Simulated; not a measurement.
# How KCl expands on heating

Sylvite (KCl), cubic, space group Fm3̄m (No. 225); a = 6.293 Å. Computed with r²SCAN phonons from the program in the quasi-harmonic approximation.

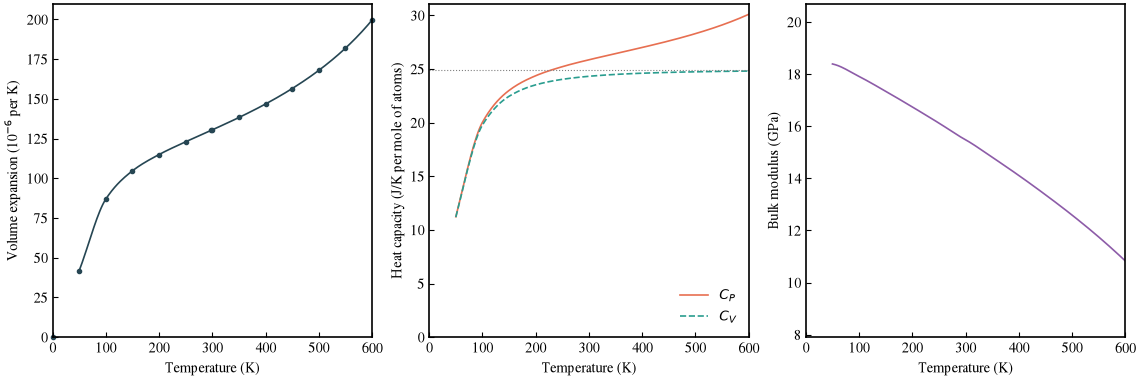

At 300 K the volume grows by 130.5 × 10⁻⁶ per kelvin, which is 43.5 × 10⁻⁶ for a length. At 600 K the heat capacity at constant pressure exceeds that at constant volume by 5.3 J/K per mole of atoms. The bulk modulus falls from 18.5 GPa near 0 K to 10.8 GPa at 600 K. The quasi-harmonic approximation behind this lets the phonons depend on the volume and on nothing else, which fails near melting.

Measured cost: 48 min on 8 threads of Arm Neoverse V2, shared host (DFPT phonons and thermal expansion, r2SCAN, KCl, 2 atoms, k-mesh 8×8×8, cutoff 580 eV, q-mesh 4×4×4).
